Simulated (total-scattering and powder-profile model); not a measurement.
# Reading crystallite size from peak widths: Cr₂HgS₄

Cr₂HgS₄, cubic, space group Fd3̄m (No. 227), a = 10.300 Å (computed by DFT). The lines were simulated for Cu Kα₁ radiation with everything equal but the crystallites: large ones, ones of 100 nm and 8 nm, and ones with a microstrain of 0.4 %. The left panel shows the shape that the simulation gives one line, without its neighbours; the right one shows the widths of all lines.

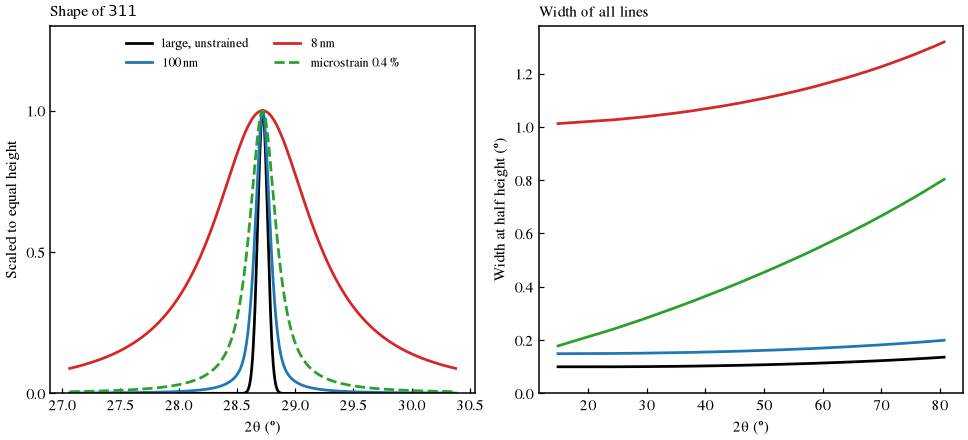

(311) at 28.7° is 0.100° wide for large, unstrained crystallites, which is the instrument's share, and 1.036° for crystallites of 8 nm. Scherrer's formula D = 0.9λ/(β cos θ), with the difference of 0.935° as β, gives 8.8 nm against the 8 nm put in; the two widths don't simply add, since the instrument's part is Gaussian and that of the size Lorentzian. Microstrain, a spread of the lattice constants, broadens lines by 4ε tan θ and so acts most at high angles (0.178° to 0.803° wide over this range at 0.4 %), while the size broadens them by 1/cos θ, nearly evenly at low angles. That difference tells the two apart.
